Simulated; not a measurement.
# Sc2Al: scans of the energy surface, part 2 of 2

The task, for Sc2Al: disturb the structure and relax it again and break the symmetry and see whether a relaxation comes back.

DFT LDA, scalar-relativistic, plane waves, PAW. The steps go on from the part before.

### 10 Relaxation of the disturbed structure

Contents of input.yaml:

```yaml
crystal:
  lattice:
    - [4.7962095842, 0.0, 0.0]
    - [-2.3981047921, 4.1536393418, 0.0]
    - [0.0, 0.0, 6.0036735444]
  atoms:
    - { symbol: Sc, position: [-0.0120338188, -0.0401965012, 0.0157852328] }
    - { symbol: Sc, position: [-0.0597084144, -0.0392742277, 0.5300178668] }
    - { symbol: Sc, position: [0.3534792362, 0.6622003396, 0.688888141] }
    - { symbol: Sc, position: [0.6519726077, 0.3222663188, 0.2316362554] }
    - { symbol: Al, position: [0.3610192396, 0.7203052785, 0.2478375361] }
    - { symbol: Al, position: [0.7052711497, 0.374698792, 0.7858349679] }
basis:
  ecutwfc: 420
kpoints:
  mp_grid: { grid: [12, 12, 6] }
hamiltonian:
  xc: lda
scf:
  occupations: { method: gaussian, width: 0.15 }
output:
  forces: true
  stress: true
  eigenvalues: true
relax:
  adjacent_minimum: "off"
  f_tol: 0.01
  max_steps: 80
  cell: { stress_tol: 0.1 }
```

The run is started by

```
$ dft run input.yaml --threads 2 --pin off --max-ram 5120MiB --backend cpu --events-out ev --progress --plain --runs-dir out
```

The program printed:

```text
Warning: RAYON_NUM_THREADS=2 ignored (pool sized by the plan → 2); use --threads N
Engine: dft, aarch64-unknown-linux-gnu
Pseudopotentials: kind: paw
Pseudopotential: Sc, paw, valence charge 11, recommended cutoff 420 eV (normal), Sc.paw
Pseudopotential: Al, paw, valence charge 3, recommended cutoff 420 eV (normal), Al.paw
Functional definition: SPW92
  exchange = slater_x
  correlation = pw_c
Crystal: 6 atoms, lattice volume = 119.604 Å³
Basis set: ecut = 420 eV, 2289 PW (Γ)
Bands: 31, of which v1, the nominal top of the filled ones, is band 25 counted from 1 (24 counted from 0)
Symmetry: 1 space group operations
Space group: P1 (ITA 1), of the structure as read, at distance tolerance 4.9e-5 Å
k-points: 436 of 864 (time reversal used)
Non-local potential: Sc, projectors of the file, l = 0: 3, l = 1: 2, l = 2: 3, l = 3: 1
Non-local potential: Al, projectors of the file, l = 0: 2, l = 1: 2, l = 2: 1
PAW form: soft (Blöchl's): semilocal exchange-correlation on the pseudo side does not see the compensation charge
PAW frozen core: Sc, regenerated for the run's functional, and the local potential with it (the file was generated under x = pbe(κ = 0.804, μ = 0.2195149727645171), c = pbe(β = 0.06672455060314922))
PAW frozen core: Al, regenerated for the run's functional, and the local potential with it (the file was generated under x = pbe(κ = 0.804, μ = 0.2195149727645171), c = pbe(β = 0.06672455060314922))
PAW one-centre angular grid: Sc, 590 points (default); XC on 64 Gauss nodes
PAW one-centre angular grid: Al, 110 points (default); XC on 64 Gauss nodes
Initial density: superposition of atomic densities (neutral atoms: chi_scale 0, normalization atom), corrected by the library's trained network
Initial wavefunctions: pseudopotential atomic-orbital guess
Functional: x = slater, c = lda
SCF iter   1: F=—  HF=-9382.589057 eV  |F-HF|=—  |Δ(HF+E_count)|=         —  Δρ=5.47e-3  dr2=3.73e-2  ethr=1.77e-3  ⟨swp⟩=5.2  Hψ=57842  notcnv=0
preconditioner: auto → Kerker (q_TF=auto, 2.359 Å⁻¹)  [metal: Δε(μ)=0.002 eV  Ē_g=3.131 eV  σ=0.150 eV  W_gap=0.01  n_scr=22 (ndim 8)  ℏωp=14.4 eV  f_vac=0.000  D(μ)=8.01/eV (n_scr^D=84)]
SCF iter   2: F=—  HF=-9382.584546 eV  |F-HF|=—  |Δ(HF+E_count)|=   4.51e-3  Δρ=2.95e-3  dr2=9.61e-3  ethr=7.47e-5  ⟨swp⟩=1.0  Hψ=17015  notcnv=0
SCF iter   3: F=—  HF=-9382.583410 eV  |F-HF|=—  |Δ(HF+E_count)|=   1.14e-3  Δρ=5.92e-4  dr2=5.17e-4  ethr=1.92e-5  ⟨swp⟩=2.4  Hψ=16440  notcnv=0
SCF iter   4: F=—  HF=-9382.583319 eV  |F-HF|=—  |Δ(HF+E_count)|=   9.08e-5  Δρ=1.02e-4  dr2=1.44e-5  ethr=1.03e-6  ⟨swp⟩=2.0  Hψ=16422  notcnv=0
SCF iter   5: F=—  HF=-9382.583317 eV  |F-HF|=—  |Δ(HF+E_count)|=   1.73e-6  Δρ=2.56e-5  dr2=9.04e-7  ethr=2.88e-8  ⟨swp⟩=2.6  Hψ=21927  notcnv=0
SCF iter   6: F=-9382.583317 eV  HF=-9382.583317 eV  |F-HF|=3.55e-8  |Δ(HF+E_count)|=   1.09e-7  Δρ=6.66e-6  dr2=7.52e-8  ethr=2.00e-10  ⟨swp⟩=6.0  Hψ=50579  notcnv=0
SCF 1 converged in 6 iterations: F = -9382.583317 eV  dr2 = 7.52e-8
relax step   1: F+E_penalty+E_count = -9382.58331696 eV  Δ(F+E_penalty+E_count) = +0.000e0 eV  max|allowed force component| = 2.082e0 eV/Å  Δτ_max = 0.0000 Å  P = +3.334 GPa  Ω = 119.604 Å³  (6 SCF iters, dr2 threshold 1.00e-7 eV, accepted)
Crystal: 6 atoms, lattice volume = 118.388 Å³
Basis set: ecut = 420 eV, 2277 PW (Γ)
Initial density: handed on by an earlier stage of this run
Initial wavefunctions: those handed on with the density
iter 1 solved again at ethr=6.28e-4 eV; its pass at ethr=3.10e-3 eV (dr2=3.14e-1 eV) is discarded
SCF iter   1: F=—  HF=-9383.918063 eV  |F-HF|=—  |Δ(HF+E_count)|=         —  Δρ=1.15e-2  dr2=3.15e-1  ethr=6.28e-4  ⟨swp⟩=1.0  Hψ=76329  notcnv=0
preconditioner: auto → Kerker (q_TF=auto, 2.363 Å⁻¹)  [metal: Δε(μ)=0.001 eV  Ē_g=3.252 eV  σ=0.150 eV  W_gap=0.00  n_scr=22 (ndim 8)  ℏωp=14.5 eV  f_vac=0.000  D(μ)=7.75/eV (n_scr^D=84)]
SCF iter   2: F=—  HF=-9383.857246 eV  |F-HF|=—  |Δ(HF+E_count)|=   6.08e-2  Δρ=6.71e-3  dr2=1.18e-1  ethr=6.28e-4  ⟨swp⟩=1.0  Hψ=13516  notcnv=0
SCF iter   3: F=—  HF=-9383.820620 eV  |F-HF|=—  |Δ(HF+E_count)|=   3.66e-2  Δρ=8.12e-4  dr2=1.31e-3  ethr=2.37e-4  ⟨swp⟩=2.0  Hψ=17548  notcnv=0
SCF iter   4: F=—  HF=-9383.820299 eV  |F-HF|=—  |Δ(HF+E_count)|=   3.21e-4  Δρ=2.20e-4  dr2=6.09e-5  ethr=2.62e-6  ⟨swp⟩=2.0  Hψ=17791  notcnv=0
SCF iter   5: F=—  HF=-9383.820290 eV  |F-HF|=—  |Δ(HF+E_count)|=   8.71e-6  Δρ=4.44e-5  dr2=2.58e-6  ethr=1.22e-7  ⟨swp⟩=2.0  Hψ=17513  notcnv=0
SCF iter   6: F=-9383.820290 eV  HF=-9383.820290 eV  |F-HF|=6.24e-8  |Δ(HF+E_count)|=   3.92e-7  Δρ=9.12e-6  dr2=1.19e-7  ethr=1.20e-9  ⟨swp⟩=6.7  Hψ=55666  notcnv=0
SCF 2 converged in 6 iterations: F = -9383.820290 eV  dr2 = 1.19e-7
relax step   2: F+E_penalty+E_count = -9383.82028964 eV  Δ(F+E_penalty+E_count) = -1.237e0 eV  max|allowed force component| = 7.358e-1 eV/Å  Δτ_max = 0.1939 Å  P = +1.218 GPa  Ω = 118.388 Å³  energy of the carried Pulay correction = +1.835e-4 eV  (6 SCF iters, dr2 threshold 6.00e-7 eV, accepted)
Crystal: 6 atoms, lattice volume = 119.194 Å³
Basis set: ecut = 420 eV, 2287 PW (Γ)
iter 1 solved again at ethr=6.17e-4 eV; its pass at ethr=3.10e-3 eV (dr2=3.08e-1 eV) is discarded
SCF iter   1: F=—  HF=-9384.101167 eV  |F-HF|=—  |Δ(HF+E_count)|=         —  Δρ=8.97e-3  dr2=3.09e-1  ethr=6.17e-4  ⟨swp⟩=1.0  Hψ=75037  notcnv=0
preconditioner: auto → Kerker (q_TF=auto, 2.361 Å⁻¹)  [metal: Δε(μ)=0.002 eV  Ē_g=3.246 eV  σ=0.150 eV  W_gap=0.01  n_scr=22 (ndim 8)  ℏωp=14.4 eV  f_vac=0.000  D(μ)=7.45/eV (n_scr^D=80)]
SCF iter   2: F=—  HF=-9384.058389 eV  |F-HF|=—  |Δ(HF+E_count)|=   4.28e-2  Δρ=4.94e-3  dr2=8.96e-2  ethr=6.17e-4  ⟨swp⟩=1.0  Hψ=13516  notcnv=0
SCF iter   3: F=—  HF=-9384.035603 eV  |F-HF|=—  |Δ(HF+E_count)|=   2.28e-2  Δρ=9.16e-4  dr2=2.32e-3  ethr=1.79e-4  ⟨swp⟩=2.0  Hψ=17225  notcnv=0
SCF iter   4: F=—  HF=-9384.034906 eV  |F-HF|=—  |Δ(HF+E_count)|=   6.98e-4  Δρ=1.80e-4  dr2=5.13e-5  ethr=4.64e-6  ⟨swp⟩=2.0  Hψ=17625  notcnv=0
SCF iter   5: F=—  HF=-9384.034898 eV  |F-HF|=—  |Δ(HF+E_count)|=   7.73e-6  Δρ=4.28e-5  dr2=2.48e-6  ethr=1.03e-7  ⟨swp⟩=2.0  Hψ=17847  notcnv=0
SCF iter   6: F=-9384.034897 eV  HF=-9384.034897 eV  |F-HF|=6.27e-8  |Δ(HF+E_count)|=   4.69e-7  Δρ=9.33e-6  dr2=1.06e-7  ethr=1.20e-9  ⟨swp⟩=7.1  Hψ=55691  notcnv=0
SCF 3 converged in 6 iterations: F = -9384.034897 eV  dr2 = 1.06e-7
relax step   3: F+E_penalty+E_count = -9384.03489739 eV  Δ(F+E_penalty+E_count) = -2.146e-1 eV  max|allowed force component| = 1.977e-2 eV/Å  Δτ_max = 0.1903 Å  P = +0.245 GPa  Ω = 119.194 Å³  energy of the carried Pulay correction = +6.165e-5 eV  (6 SCF iters, dr2 threshold 6.00e-7 eV, accepted)
Crystal: 6 atoms, lattice volume = 119.510 Å³
iter 1 solved again at ethr=8.11e-7 eV; its pass at ethr=3.10e-3 eV (dr2=4.05e-4 eV) is discarded
SCF iter   1: F=—  HF=-9384.035965 eV  |F-HF|=—  |Δ(HF+E_count)|=         —  Δρ=3.86e-4  dr2=4.22e-4  ethr=8.11e-7  ⟨swp⟩=2.5  Hψ=69990  notcnv=0
preconditioner: auto → Kerker (q_TF=auto, 2.359 Å⁻¹)  [metal: Δε(μ)=0.002 eV  Ē_g=3.235 eV  σ=0.150 eV  W_gap=0.01  n_scr=22 (ndim 8)  ℏωp=14.4 eV  f_vac=0.000  D(μ)=7.56/eV (n_scr^D=84)]
SCF iter   2: F=—  HF=-9384.035912 eV  |F-HF|=—  |Δ(HF+E_count)|=   5.29e-5  Δρ=2.08e-4  dr2=1.01e-4  ethr=8.11e-7  ⟨swp⟩=1.0  Hψ=13531  notcnv=0
SCF iter   3: F=—  HF=-9384.035887 eV  |F-HF|=—  |Δ(HF+E_count)|=   2.46e-5  Δρ=5.00e-5  dr2=5.19e-6  ethr=2.03e-7  ⟨swp⟩=2.0  Hψ=16521  notcnv=0
iter 4 did not close the SCF: its close was put off for the readings that it lacked (scf_convergence_deferred on its scf_iter line)
SCF iter   4: F=-9384.035886 eV  HF=-9384.035886 eV  |F-HF|=1.14e-7  |Δ(HF+E_count)|=   1.46e-6  Δρ=8.83e-6  dr2=1.62e-7  ethr=1.04e-8  ⟨swp⟩=2.0  Hψ=17242  notcnv=0
iter 5 did not close the SCF: its close was put off for the readings that it lacked (scf_convergence_deferred on its scf_iter line)
SCF iter   5: F=-9384.035886 eV  HF=-9384.035886 eV  |F-HF|=3.04e-9  |Δ(HF+E_count)|=   2.17e-8  Δρ=1.89e-6  dr2=4.93e-9  ethr=3.23e-10  ⟨swp⟩=2.0  Hψ=16396  notcnv=0
SCF iter   6: F=-9384.035886 eV  HF=-9384.035886 eV  |F-HF|=1.13e-10  |Δ(HF+E_count)|=   1.43e-9  Δρ=3.97e-7  dr2=1.93e-10  ethr=9.87e-12  ⟨swp⟩=1.4  Hψ=41242  notcnv=0
SCF 4 converged in 6 iterations: F = -9384.035886 eV  dr2 = 1.93e-10
relax step   4: F+E_penalty+E_count = -9384.03588560 eV  Δ(F+E_penalty+E_count) = -9.882e-4 eV  max|allowed force component| = 8.523e-4 eV/Å  Δτ_max = 0.0087 Å  P = +0.044 GPa  Ω = 119.510 Å³  energy of the carried Pulay correction = +1.406e-5 eV  (6 SCF iters, dr2 threshold 6.00e-7 eV, accepted)
Initial wavefunctions: pseudopotential atomic-orbital guess (no wavefunctions were taken with the density)
iter 1 solved again at ethr=4.76e-8 eV; its pass at ethr=3.10e-3 eV (dr2=2.38e-5 eV) is discarded
SCF iter   1: F=—  HF=-9384.035872 eV  |F-HF|=—  |Δ(HF+E_count)|=         —  Δρ=7.26e-7  dr2=2.27e-10  ethr=4.76e-8  ⟨swp⟩=3.8  Hψ=92102  notcnv=0
eigensolver tolerance schedule: the retry pair's looser diagonalisation over-reported the residual by 104671.92 of it (diagonalisation noise at an unbounded share of the residual, at the tolerance the schedule requests for it); recorded, not acted on — ethr = c·dr2/N_el stays at c = 1.0e-1
preconditioner: auto → Kerker (q_TF=auto, 2.359 Å⁻¹)  [metal: Δε(μ)=0.003 eV  Ē_g=3.235 eV  σ=0.150 eV  W_gap=0.01  n_scr=22 (ndim 8)  ℏωp=14.4 eV  f_vac=0.000  D(μ)=7.56/eV (n_scr^D=84)]
SCF iter   2: F=—  HF=-9384.035871 eV  |F-HF|=—  |Δ(HF+E_count)|=   1.10e-6  Δρ=3.69e-7  dr2=9.12e-11  ethr=1.00e-12  ⟨swp⟩=3.0  Hψ=28062  notcnv=0
iter 3 did not close the SCF: its close was put off for the readings that it lacked (scf_convergence_deferred on its scf_iter line)
SCF iter   3: F=-9384.035871 eV  HF=-9384.035871 eV  |F-HF|=5.46e-12  |Δ(HF+E_count)|=  3.09e-11  Δρ=1.04e-7  dr2=1.46e-11  ethr=1.00e-12  ⟨swp⟩=1.0  Hψ=13516  notcnv=0
iter 4 did not close the SCF: its close was put off for the readings that it lacked (scf_convergence_deferred on its scf_iter line)
SCF iter   4: F=-9384.035871 eV  HF=-9384.035871 eV  |F-HF|=1.82e-12  |Δ(HF+E_count)|=  1.82e-12  Δρ=3.74e-8  dr2=2.13e-12  ethr=1.00e-12  ⟨swp⟩=1.0  Hψ=13516  notcnv=0
iter 5 did not close the SCF: its close was put off for the readings that it lacked (scf_convergence_deferred on its scf_iter line)
SCF iter   5: F=-9384.035871 eV  HF=-9384.035871 eV  |F-HF|=1.82e-12  |Δ(HF+E_count)|=    0.00e0  Δρ=1.20e-8  dr2=1.78e-13  ethr=1.00e-12  ⟨swp⟩=1.0  Hψ=13516  notcnv=0
iter 6 did not close the SCF: its close was put off for the readings that it lacked (scf_convergence_deferred on its scf_iter line)
SCF iter   6: F=-9384.035871 eV  HF=-9384.035871 eV  |F-HF|=0.00e0  |Δ(HF+E_count)|=    0.00e0  Δρ=3.24e-9  dr2=1.44e-14  ethr=1.00e-12  ⟨swp⟩=1.0  Hψ=13516  notcnv=0
SCF iter   7: F=-9384.035871 eV  HF=-9384.035871 eV  |F-HF|=1.82e-12  |Δ(HF+E_count)|=  3.64e-12  Δρ=9.83e-10  dr2=1.29e-15  ethr=1.00e-12  ⟨swp⟩=1.1  Hψ=29030  notcnv=0
SCF 5 converged in 7 iterations: F = -9384.035871 eV  dr2 = 1.29e-15
relax step   5: F+E_penalty+E_count = -9384.03587125 eV  Δ(F+E_penalty+E_count) = +1.435e-5 eV  max|allowed force component| = 8.492e-4 eV/Å  Δτ_max = 0.0000 Å  P = +0.043 GPa  Ω = 119.510 Å³  stress off target by 5.00e-2 GPa  SCF on the basis re-selected at this cell (its energy is not comparable with the rows above)  (7 SCF iters)
basis re-selected at this cell: Δ(F+E_penalty+E_count) = +1.435e-5 eV, ΔP = -0.001 GPa vs the last step (what re-selecting the basis moved, of the pressure what is left beyond the Pulay correction that the steps carried, after the strain that the cell walked since its last selection, with what the two solves' SCF thresholds leave and, on support functions, any second-order correction that the steps lacked; it is no measure of the basis error at this ecutwfc). This SCF's stress stands 5.00e-2 GPa from its target on what of the cell is left free (relax.cell.stress_tol is 1.00e-1 GPa) and its largest allowed force component is 8.49e-4 eV/Å (relax.f_tol is 1.00e-2 eV/Å): within both
SCF converged after 7 iterations
Free energy (F): -9384.035871 eV
Harris-Foulkes:  -9384.035871 eV  (|F-HF|=1.82e-12)
Internal energy: -9383.950818 eV  (E = F + TS)
E sigma→0 (E₀):  -9383.993345 eV
Entropy (-TS):   -0.085053 eV (-14.175 meV/atom)
Fermi energy:    9.587198 eV
--- Per-component energies (eV) ---
  E_band       = -615.785974
  E_kinetic    = 1093.549465
  E_local      = -3530.720135  (includes V_loc(G=0)·N_el)
  E_nonlocal   = 370.432975
  E_hartree    = 1251.958939
  E_xc         = -492.942605
  E_vxc        = -575.089983  (∫ρ·V_xc dr)
  E_paw        = -4527.659945  (= ΣΔE_a)
  E_vpaw       = -477.876200  (= ΣTr[D̂ρ^β])
  E_aug_tail   = 0.000029  (compensation charges beyond the density's cutoff)
  E_ewald      = -3549.900665
  E_core_change = 1.331124  (= ΣΔE_core)
  E_smearing   = -0.085053  (= −TS)
  E_closure    = -0.000000  (closes the sum)
  Σ components = -9384.035871   (vs F -9384.035871, Δ=0.00e0)
--- Forces (eV/Å), atoms counted from 1 ---
  atom   1  Sc     0.00008478     0.00010976     0.00001558
  atom   2  Sc     0.00029622     0.00027810    -0.00039429
  atom   3  Sc    -0.00006757    -0.00015813     0.00079109
  atom   4  Sc    -0.00008484    -0.00039399    -0.00074036
  atom   5  Al     0.00030260    -0.00002117     0.00084925
  atom   6  Al    -0.00053119     0.00018543    -0.00052126
  max |Σ_I F_I| component: 2.42e-9 eV/Å
--- Stress (GPa, compression-positive) ---
        0.039235       0.004740      -0.003372
        0.004740       0.047508       0.003055
       -0.003372       0.003055       0.042153
  P = ⅓ Tr σ = 0.0430 GPa (0.430 kbar)
--- Band table (eV; the first three rows and the last of 436) ---
  k-point 0: bands = ["-39.2243", "-39.1462", "-39.1093", "-39.0907", "-18.3388", "-18.2639", "-18.2638", "-18.1003", "-18.1002", "-18.0883", "-18.0882", "-18.0322", "-18.0219", "-17.9660", "-17.9660", "-17.8402", "2.3562", "5.2364", "6.8966", "7.7164", "7.7168", "8.8647", "8.9504", "8.9510", "9.1470", "9.1472", "9.5426", "9.5429", "11.6416", "11.7025", "11.7026"]
  k-point 1: bands = ["-39.2199", "-39.1537", "-39.1058", "-39.0912", "-18.3091", "-18.2572", "-18.2571", "-18.1337", "-18.1336", "-18.0577", "-18.0577", "-18.0289", "-18.0278", "-17.9700", "-17.9700", "-17.8695", "2.4814", "4.8521", "7.2276", "7.7540", "7.7544", "8.6575", "8.6579", "8.9360", "9.4112", "9.4114", "9.5680", "9.5683", "11.5635", "11.7516", "11.8003"]
  k-point 2: bands = ["-39.2076", "-39.1705", "-39.0999", "-39.0926", "-18.2380", "-18.2378", "-18.2286", "-18.1726", "-18.1725", "-18.0525", "-18.0264", "-18.0264", "-18.0184", "-17.9817", "-17.9817", "-17.9402", "2.8463", "4.1286", "7.8596", "7.8670", "7.8674", "8.3240", "8.3245", "8.9509", "9.6313", "9.6315", "9.6326", "9.6328", "11.0677", "11.6780", "12.0680"]
  k-point 435: bands = ["-39.1766", "-39.1762", "-39.1087", "-39.1087", "-18.2376", "-18.2373", "-18.2361", "-18.2356", "-18.1666", "-18.1664", "-17.9865", "-17.9865", "-17.9756", "-17.9755", "-17.9482", "-17.9482", "4.6994", "4.6997", "6.2086", "6.2094", "8.4760", "8.4769", "8.7526", "8.7543", "9.7929", "9.7934", "10.0862", "10.0866", "10.7871", "10.7895", "11.2569"]
--- Relaxed structure (4 steps of the walk, 4 accepted, 1 SCFs on fresh bases) ---
  F+E_penalty+E_count = -9384.03587125 eV   max|allowed force component| = 8.492e-4 eV/Å   (the final SCF, on the basis selected at the relaxed cell)
  cell:  # Å, volume = 119.5099 Å³
    - [4.794297574818804, -0.00021398566867078574, 0.0001543042851174428]
    - [-2.3973341044345173, 4.151706931627198, -0.0001981801330531017]
    - [0.0001931509743441845, -0.00017493395186018353, 6.0043156074103]
  atoms:
    - { symbol: Sc, position: [-2.41231686587852e-6, -2.0365358708121045e-6, 1.5240488799240512e-6] }
    - { symbol: Sc, position: [-1.571389410336213e-5, -1.0407852801396297e-5, 0.5000089993006821] }
    - { symbol: Sc, position: [0.33334400820216864, 0.6666664349481323, 0.7498969135575032] }
    - { symbol: Sc, position: [0.6666663988053636, 0.33334571613643194, 0.2501025748447981] }
    - { symbol: Al, position: [0.3333292575889378, 0.6666556505215486, 0.24988235911690962] }
    - { symbol: Al, position: [0.6666784616144995, 0.3333446427825596, 0.7501076291312269] }
```

Wall time 8.1 min (2 threads of Arm Neoverse V1, shared host); peak memory 1.4 GiB.

The steps of the relaxation:

```
step  E - E(step 1) (eV/cell)  largest force component (eV/Å)  pressure (GPa)  volume (Å³)
   1                   0.0000                          2.0823            3.33       119.60
   2                  -1.2370                          0.7358            1.22       118.39
   3                  -1.4516                          0.0198            0.24       119.19
   4                  -1.4526                          0.0009            0.04       119.51
   5                  -1.4526                          0.0008            0.04       119.51
```

Step 1 is the start. Step 5 repeats the geometry before it on a plane-wave basis chosen anew for that cell, so its energy need not be comparable with the rows above.

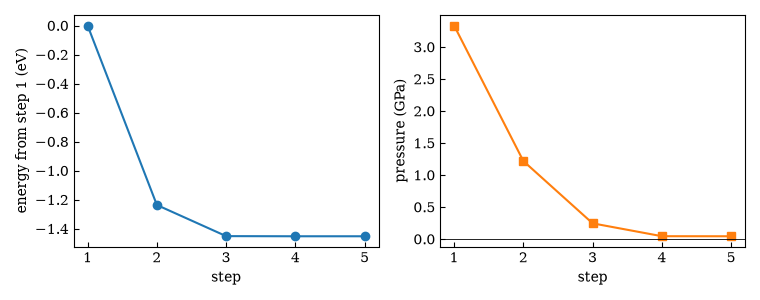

Energy and pressure along the relaxation.

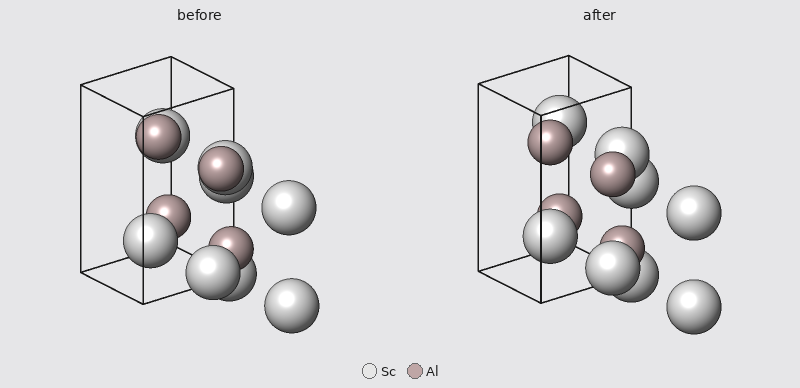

The structure before (left) and after (right) the relaxation, drawn at the same scale.

|  | before | after | change |
| --- | --- | --- | --- |
| a (Å) | 4.796 | 4.794 | 0.0 % |
| b (Å) | 4.796 | 4.794 | 0.0 % |
| c (Å) | 6.004 | 6.004 | 0.0 % |
| volume (Å³/atom) | 19.93 | 19.92 | -0.1 % |
| shortest distance (Å) | 2.503 | 2.768 | +10.6 % |
| space group (0.01 Å) | P1 | P6_3/mmc | changed |

### 11 What came out

What follows sums up all 2 parts. Changes of volume or cell count from the first structure of part 1.

| quantity | value |
| --- | --- |
| cost of the disturbance (test of stability by relaxation, step 3) | 21.4 meV/atom |
| end of the relaxation, from the reference (test of stability by relaxation, step 3) | +0.0 meV/atom |
| final space group (test of stability by relaxation, step 3) | P6_3/mmc (tolerance 0.05 Å; reference P6_3/mmc) |
| cost of the disturbance (symmetry broken, then relaxed, step 7) | 242.1 meV/atom |
| end of the relaxation, from the reference (symmetry broken, then relaxed, step 7) | -0.0 meV/atom |
| final space group (symmetry broken, then relaxed, step 7) | P6_3/mmc (tolerance 0.05 Å; reference P6_3/mmc) |
| volume change (symmetry broken, then relaxed, step 7) | -0.08 % |
| step 5, run with mp_grid.shift [0.5, 0.5, 0.5] (against step 4) | +0.6 meV/atom |
| step 9, run with basis.precision f64, eigensolver.kind davidson (against step 8) | 0.0 meV/atom |

What this shows: Test of stability by relaxation, step 3: it comes back to the reference (within 1.5 meV/atom), so the structure resists this disturbance. Symmetry broken, then relaxed, step 7: the relaxation returns to the undisturbed structure, within 1.5 meV/atom: a sign of a true local minimum against this disturbance.
